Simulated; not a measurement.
# RbBr: density of states around the gap, and what it means for S

RbBr in the cubic space group Pm3̄m, a = 3.966 Å. The bands were computed in the unnamed code with LDA on 16 × 16 × 16 k-points. The Boltzmann equation is solved for rigid bands with a constant relaxation time τ.

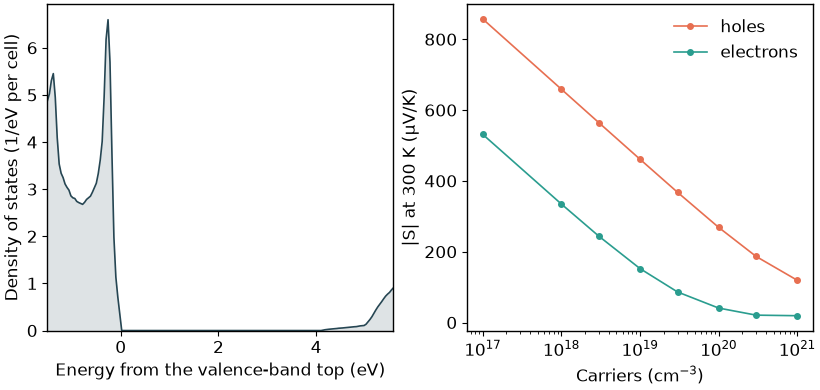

The computed gap is 4.11 eV; gaps from LDA are as a rule too small. Within 0.3 eV of the edges of the gap the cell has 0.95 states below and 0.0079 above, both spins counted. Where an edge holds more states, the same number of carriers leaves the Fermi level further out of the band, so |S| is larger for holes: 269 against 41 µV/K for electrons at 10²⁰ cm⁻³. A crystal with so wide a gap can hardly be doped like this; the curves show what its bands alone would give. The bands have no spin–orbit coupling, which in a crystal with Br shifts and splits the band edges somewhat. This is not the usual form of RbBr, which has the space group Fm3̄m.

Measured cost of this study's runs, whether or not they are used above (unnamed code, LDA, RbBr, 2 atoms, cutoff 420 eV), all on 4 threads of Arm Neoverse V1, shared host:

| run | k-mesh | dense mesh | wall time |
| --- | --- | --- | --- |
| SCF | 4×4×4 | – | 0.37 s |
| SCF | 6×6×6 | – | 0.55 s |
| SCF, dense-mesh levels and bands, from a saved state | 6×6×6 | 16×16×16 | 2.1 s |
| SCF and states at listed k-points, from a saved state | 6×6×6 | – | 2.5 s |
